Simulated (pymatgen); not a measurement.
# X-ray and neutron powder patterns of MnNiSi

MnNiSi, orthorhombic, space group Pnma (No. 62), with a = 5.931 Å, b = 3.536 Å and c = 6.849 Å (computed by DFT). Both patterns were computed from this one structure by kinematic theory, for X-rays of 0.3542 Å and neutrons of 2.0775 Å (nuclear scattering alone). The axis Q = 4π sin θ/λ doesn’t depend on the wavelength, so lines of the same planes stand at the same place.

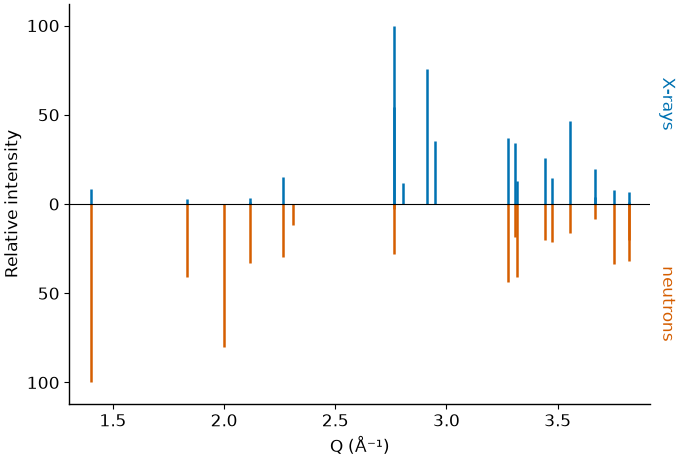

In the range that both cover, (112) (d = 2.272 Å) is the strongest line with X-rays and (101) (d = 4.484 Å) with neutrons. (101) goes from 9 % with X-rays to 100 % with neutrons. (112) goes from 100 % with X-rays to 3 % with neutrons. X-rays scatter from electrons, so Ni with 28 of them outweighs Si with 14, and the atoms' scattering falls off towards high Q. Neutrons scatter from nuclei, without such a fall-off, and with scattering lengths that have nothing to do with the number of electrons: 10.3 fm for Ni, −3.7 fm for Mn and 4.1 fm for Si. The negative sign of Mn means a phase opposite to that of the other nuclei. The X-ray pattern was computed with the atoms at rest, the neutron pattern with B factors of 0.3 to 0.4 Å². Both patterns are scaled to their strongest line in the range shown; lines under about 1 % are missing. The run says nothing on whether this crystal structure is the stable one.

Run times and hardware (pymatgen, MnSiNi), all on 1 thread of Arm Neoverse V1, shared host:

| run | wall time |
| --- | --- |
| X-ray powder pattern | 1.7 s |
| neutron powder pattern | 1.5 s |
